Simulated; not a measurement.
# Relaxation around Lu on the Sr site in SrO

Lu on the Sr site in SrO, a crystal with space group Fm3̄m: charge state −1, in a supercell of 54 atoms whose total spin moment was set to 2 μB. The atoms were relaxed with r²SCAN.

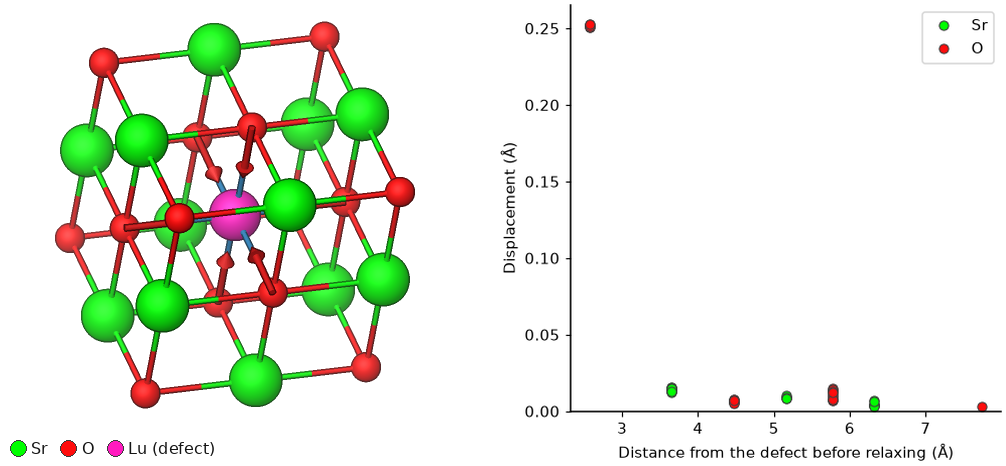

Left: the surroundings of the defect before relaxing, with arrows 6 times as long as the displacements. Right: how far each other atom moves.

The nearest neighbours of the Lu atom are six O. Their distance from it shrinks from 2.58 to 2.33 Å on average. The largest displacement of another atom is 0.25 Å; beyond 5.5 Å, half the shortest distance between a defect and its periodic image, no atom moves by more than 0.02 Å.

Measured cost: 4.9 min on 4 threads of Arm Neoverse V2, shared host (relaxation of atoms, r2SCAN, spin-polarised, Sr26LuO27, 54 atoms, charge -1, k-mesh 1×1×1, cutoff 500 eV).
